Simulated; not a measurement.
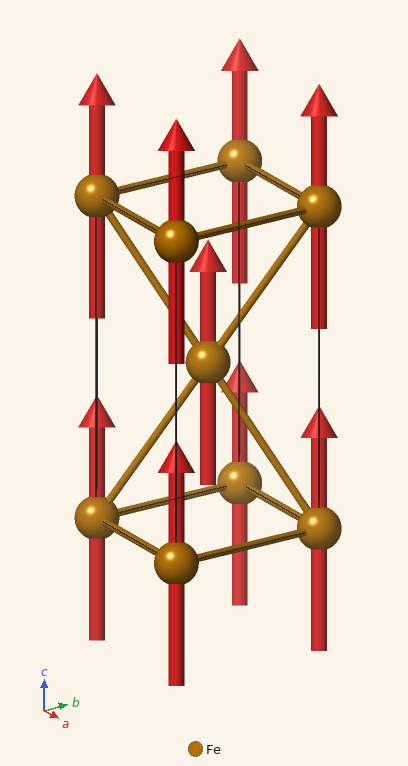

The figure gives a ball-and-stick picture of the atoms, viewed slightly off an axis. One cell (the run's own, in a reduced setting) is framed, with atoms on its boundary repeated. Arrows are the site magnetic moments above 0.25 μB; longer means larger, and red and blue are up and down (without spin-orbit coupling the axis itself is arbitrary).

This is the state reached for Fe. Theory: DFT LDA, scalar-relativistic, plane waves, PAW. Numerical settings: a kinetic-energy cutoff of 420 eV, k-points about 0.31 Å⁻¹ apart, Gaussian smearing of 0.1 eV, collinear spins.

**What do the arrows say about the order?**

Ferromagnetic (within this cell). Site moments: 2 Fe +2.0 μB. The net spin moment of the whole cell is 4.1 μB.

The initial geometry was a structure listed in the Materials Project. The cell was then strained or its atoms displaced on purpose. It went into a calculation with the program.

Timing: the LDA single point behind this (2 atoms in its input) took 21 s of wall time on 4 threads of Intel Xeon Platinum 8259CL (Skylake/Cascade Lake), with a peak memory of 0.78 GiB. The host was shared, so the time is rough. The program was a development build.
